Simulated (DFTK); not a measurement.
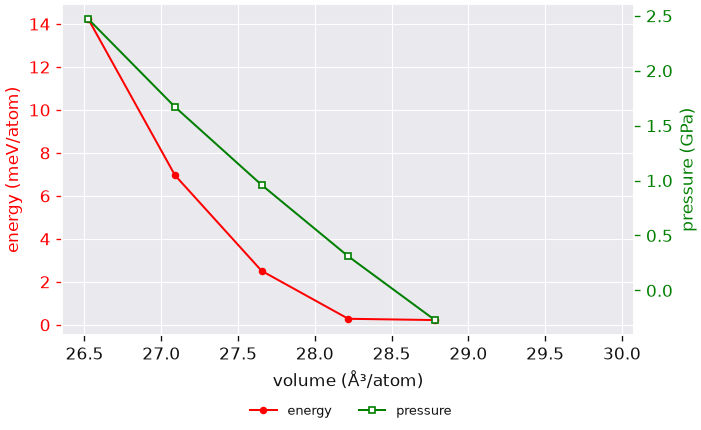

The figure shows the energy and pressure against volume for NaBi, space group P4/mmm (No. 123).

Cell as given: a = 3.405 Å, b = 3.405 Å, c = 4.867 Å, α = 90.00°, β = 90.00°, γ = 90.00°; 2 atoms.

How it was computed, with DFTK 0.8.2: plane-wave DFT, no spin polarisation; energies at scaled volumes of the given cell, shape and fractions fixed, counted from the fit's minimum, third-order Birch-Murnaghan fit. Level: PBEsol.

- k mesh: 5×5×4
- occupations: Fermi–Dirac
- smearing width: 0.05 eV
- potentials: dojo.nc.sr.pbesol.v0_4_1.standard
- wave cutoff: 1197 eV

The points at volume 29.35 Å³/atom and 29.91 Å³/atom are left out of the plot. What values does the calculation give there?

| volume (Å³/atom) | energy (meV/atom) | pressure (GPa) |
| --- | --- | --- |
| 29.35 | 2.11 | −0.80 |
| 29.91 | 5.76 | −1.27 |

Keep in mind: coarse k mesh; spin-orbit coupling left out, heavy elements; shape and atomic fractions are frozen while scaling, which makes layered, chain and framework solids too stiff.

Time and hardware: the PBEsol equation of state behind this (2 atoms in its input) took 11 min (wall time) on one thread of Intel Xeon Platinum 8375C (Ice Lake). Launch command: `julia --threads=1 run.jl`. The host was shared with other jobs.
